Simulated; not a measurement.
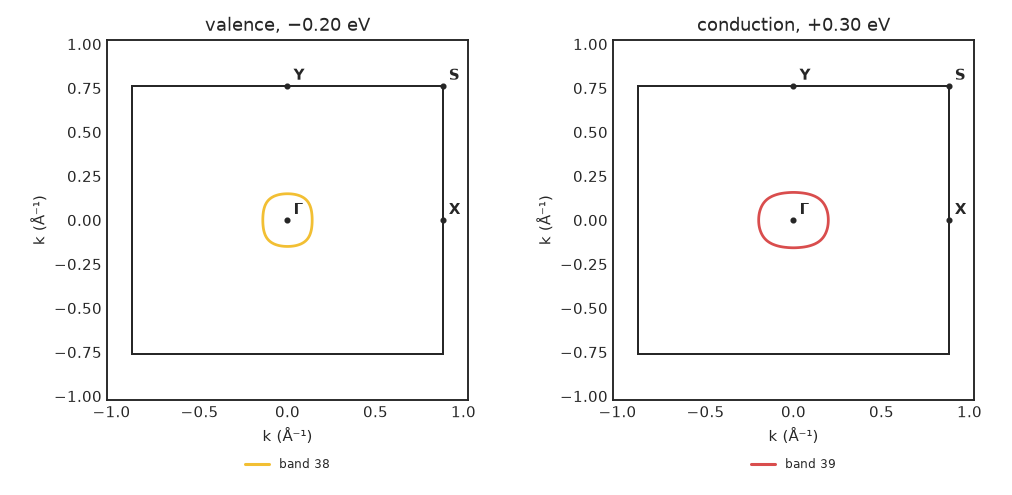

A single layer of HfBrN (space group of the slab cell Pmmn): constant-energy contours at both band edges (energies from each edge).

Computed with an electronic-structure code, DFT PBE, scalar-relativistic, plane waves, PAW; levels and slopes on a dense k mesh at the converged density. No spin polarisation. Mesh 44×40×1, interpolated with the band slopes. Unrelaxed database geometry (largest force 0.4 eV/Å).

Masses come from a second pass at points close to the extrema; at the energies drawn a band may no longer be parabolic.

### What kind of gap has this crystal, and what size does the calculation give?

The gap is direct, 2.09 eV at this level of theory (semilocal functionals give gaps that are too small, and can reorder valleys that lie close).

### Give the valleys and their effective masses.

Valence band (extrema up to 0.20 eV from the edge): one maximum at Γ, principal masses 0.34 and 0.43 mₑ. Band 38 forms the valence edge.
Conduction band (extrema up to 0.30 eV from the edge): one minimum at Γ, principal masses 0.29 and 0.40 mₑ. Band 39 forms the conduction edge.

Spin-orbit coupling, left out here, can change the gap, its kind, the place of the band edges and the masses, since the compound holds Hf and Br.

Time and hardware: the run behind this (6 atoms in its input) needed 2.8 min of wall time on 2 threads of Arm Neoverse V2, with a peak memory of 2.6 GiB. Command: `dft run input.yaml --threads 2 --pin off --max-ram 5120MiB --backend cpu --events-out ev --progress --plain --runs-dir out`. The host was shared, so the time is rough. The program was a development build.
